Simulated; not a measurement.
# V_F in CsAsF₆: formation energy and charge states

An F vacancy (V_F) in CsAsF₆ (R3̄), in a supercell of 64 atoms. The total energies were computed with PBEsol. Formation energies are given with chemical potentials of the pure elements. For F this is the F-rich limit, where the defect costs the most; other conditions shift all charge states alike. Each straight piece belongs to one charge state, whose charge is the slope; dots mark the transition levels.

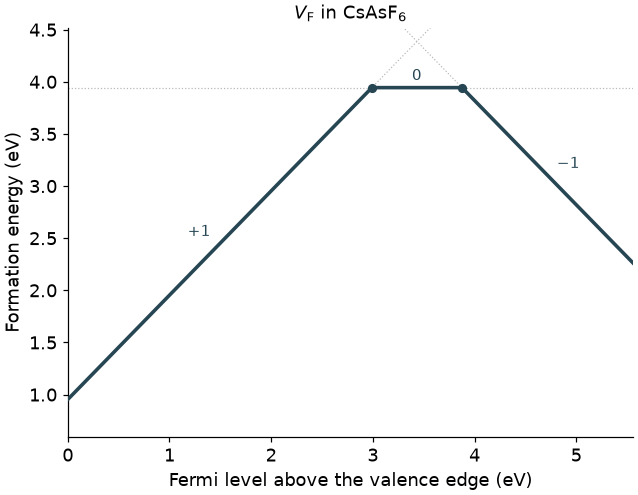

**Which charge state is the lowest with the Fermi level 2.2 eV above the valence edge, and what does the defect cost there?** +1, at 3.15 eV.

**Where is the level ε(+1/0)?** 2.99 eV above the valence edge, which is 2.57 eV below the conduction edge.

**Does it act as a donor or an acceptor when the Fermi level is in the middle of the gap?** As a donor: it is positively charged.

Charge states from +1 to −1 were run. The corrections for finite cell size reach 0.44 eV. The gap of 5.56 eV is that of PBEsol, which is as a rule too small; with a hybrid functional levels can move by an eV or more too. The host's structure is taken as given; whether CsAsF₆ has it at room conditions isn't tested.

Measured cost of this study's runs, whether or not they are used above, all on 4 threads of Arm Neoverse V1, shared host:

| run | level | formula | atoms | charge | k-mesh | cutoff | runs | wall time |
| --- | --- | --- | --- | --- | --- | --- | --- | --- |
| relaxation of atoms | PBEsol | Cs8As8F47 | 63 | -1 | 1×1×1 | 420 eV | 1 | 3.8 min |
| relaxation of atoms | PBEsol, spin-polarised | Cs8As8F47 | 63 | 0 | 1×1×1 | 420 eV | 1 | 3.7 min |
| relaxation of atoms | PBEsol | Cs8As8F47 | 63 | +1 | 1×1×1 | 420 eV | 1 | 4.1 min |
| relaxation of atoms and bands | PBEsol | CsAsF6 | 8 | 0 | 2×2×2 | 420 eV | 1 | 6.2 s |
| SCF, from a saved state | PBEsol | Cs8As8F47 | 63 | -1 | 2×2×2 | 420 eV | 1 | 1.8 min |
| SCF, from a saved state | PBEsol, spin-polarised | Cs8As8F47 | 63 | 0 | 2×2×2 | 420 eV | 2 | 5.3 min each |
| SCF and fields at the nuclei, from a saved state | PBEsol, spin-polarised | Cs8As8F47 | 63 | 0 | 2×2×2 | 420 eV | 1 | 3.9 min |
| SCF, from a saved state | PBEsol | Cs8As8F47 | 63 | +1 | 2×2×2 | 420 eV | 1 | 2.2 min |
| SCF and bands | PBEsol | CsAsF6 | 8 | 0 | 4×4×4 | 420 eV | 1 | 6.8 s |
| place-levels (post-processing) | PBEsol | Cs8As8F47 | 63 | 0 | – | – | 1 | 0.35 s |

Each time is that of one step. Some steps read the files of earlier runs, which need not all be listed here.
